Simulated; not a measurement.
# CH4AlO: single-point calculation

CH4AlO, multiplicity 2, computed with UKS B3LYP-D4/def2-TZVPP.

The geometry is a minimum found at another level. The geometry comes from this level: PBE0-D4/def2-TZVP.

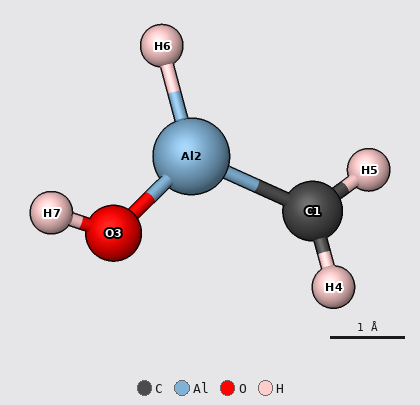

**Figure 1.** The input geometry (ball-and-stick view, seen at a tilt; atoms are numbered from 1 in the order of the input). Sticks mark near contacts.

### Input
```yaml
crystal:
  periodic: [false, false, false]
  atoms:
    - {symbol: C, position_ang: [-1.240829, 0.355265, -0.599682]}
    - {symbol: Al, position_ang: [0.374861, 0.158594, 0.410400]}
    - {symbol: O, position_ang: [1.371003, -1.156603, 0.003862]}
    - {symbol: H, position_ang: [-1.541178, -0.318497, -1.399962]}
    - {symbol: H, position_ang: [-1.963114, 1.153608, -0.438638]}
    - {symbol: H, position_ang: [0.803122, 1.145381, 1.573833]}
    - {symbol: H, position_ang: [2.196136, -1.337759, 0.450178]}
basis:
  gaussian: {orbitals: def2-TZVPP}
magnetization: {spin_polarized: true, initial_magnetization: 1}
hamiltonian: {xc: {name: B3LYP}, dispersion: d4}
```

Hardware: 2 threads of Arm Neoverse V2, 23 GiB of memory available, shared host.

Launched with:
```bash
dft run in.yaml --threads 2 --pin off --events-out ev --progress --plain --max-ram 4352MiB
```

### What the program printed
```
Functional definition: B3LYP
  name "B3LYP"
  cite "Stephens, Devlin, Chabalowski & Frisch, J. Phys. Chem. 98, 11623 (1994) doi:10.1021/j100096a001"
  cite "Becke, Phys. Rev. A 38, 3098 (1988) doi:10.1103/PhysRevA.38.3098"
  cite "Lee, Yang & Parr, Phys. Rev. B 37, 785 (1988) doi:10.1103/PhysRevB.37.785"
  cite "Vosko, Wilk & Nusair, Can. J. Phys. 58, 1200 (1980) doi:10.1139/p80-159"
  parameter a0 = 0.2
  parameter ax = 0.72
  parameter ac = 0.81
  exchange = (1 - a0 - ax)*slater_x + ax*b88_x + a0*exact_x
  correlation = (1 - ac)*vwn_rpa_c + ac*lyp_c
860 factors; their error is unknown
mean field evaluation 1: about -9738.6926 eV, gradient 5.1e1 eV
mean field evaluation 2: about -9711.6584 eV, gradient 9.4e1 eV
mean field evaluation 4: about -9748.2432 eV, gradient 6.0e0 eV
mean field evaluation 8: about -9748.4163 eV, gradient 2.7e-2 eV
mean field evaluation 16: about -9748.4240 eV, gradient 2.7e-5 eV
mean field -9748.42401033 eV, -358.2479746606 hartree, gradient 9.3e-6 eV, S^2 0.753034; 0 other end points of the search recorded, 0 dependent functions left out
reference -9748.42425549 eV, -358.2479836701 hartree; 16, 15 occupied and 144, 145 virtual orbitals, 860 factors
Total energy: -9748.57050580 eV, -358.2533582699 hartree
```

### Results in brief

- outcome: converged
- total energy: −9748.5705 eV
- mean-field energy: −9748.4243 eV
- dispersion energy: −0.1463 eV
- ⟨S²⟩: 0.753
- SCF solution under orbital rotations: stable
- wall time: 2.8 s (CPU time 5.4 s)
- peak memory: 0.32 GiB
